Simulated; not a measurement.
# Atomic motion in the optical modes of BAs

BAs, hexagonal, space group P6₃mc (No. 186), a = 3.329 Å and c = 5.514 Å. Drawn are two of the zone-centre modes. The arrows give direction and relative size of each atom's displacement. Modes computed with LDA by linear response (a plane-wave cutoff of 420 eV and 9 × 9 × 6 k-points), at the computed lattice constants.

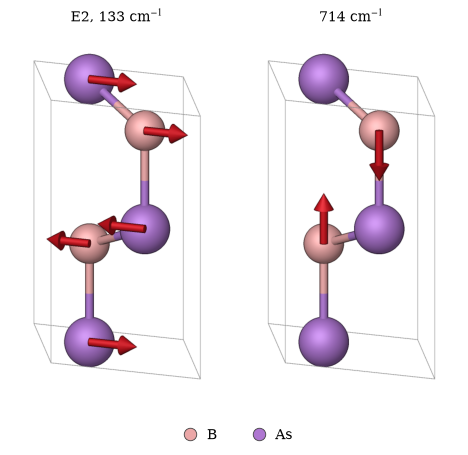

- The E2 mode at 133 cm⁻¹ is twofold, so the motion can also point elsewhere; in it As has 89 % of the kinetic energy. It absorbs no infrared light.
- The mode at 714 cm⁻¹: the As atoms stay at rest and the B atoms move. It absorbs no infrared light.

This is not the usual form of BAs, which has the space group F4̄3m.

The run (DFPT phonons, LDA, BAs, 4 atoms, k-mesh 9×9×6, cutoff 420 eV) took 72 s on 2 threads of Intel Xeon 6975P-C (Granite Rapids), shared host.
